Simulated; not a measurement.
# LiCl: vibrational heat capacity

LiCl in the cubic space group Fm3̄m; a = 4.964 Å. The phonons behind the curve were computed with LDA from force constants that density-functional perturbation theory gave on 4 × 4 × 4 wavevectors, at the computed lattice constants.

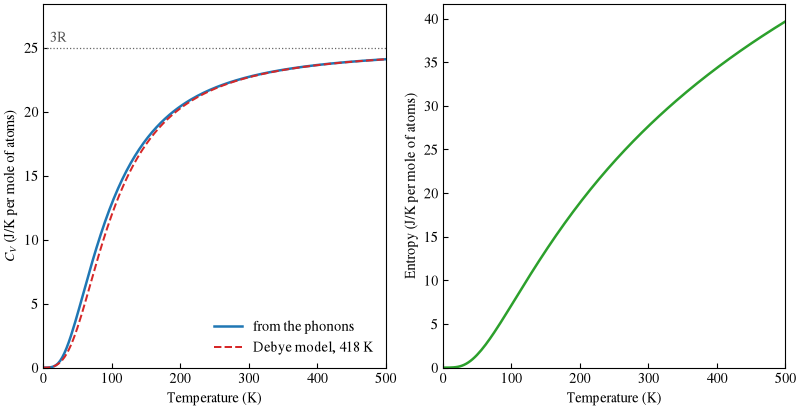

At 300 K the heat capacity is 22.7 J/K per mole of atoms, 91 % of the classical 3R = 24.9. It passes half of the classical value at 98 K. The highest phonon frequency is 418 cm⁻¹, which corresponds to 601 K: far below that temperature the stiffest modes are hardly excited. The dashed line is a Debye model with 418 K, taken from the second moment of the spectrum. It departs most near 66 K, where it is 1.2 J/K lower than the sum over the computed modes. The vibrational entropy at 300 K is 27.6 J/K per mole of atoms. All of this is harmonic, at constant volume.

The run (DFPT phonons, LDA, LiCl, 2 atoms, k-mesh 8×8×8, cutoff 420 eV, q-mesh 4×4×4) took 25 s on 4 threads of Arm Neoverse V1, shared host.
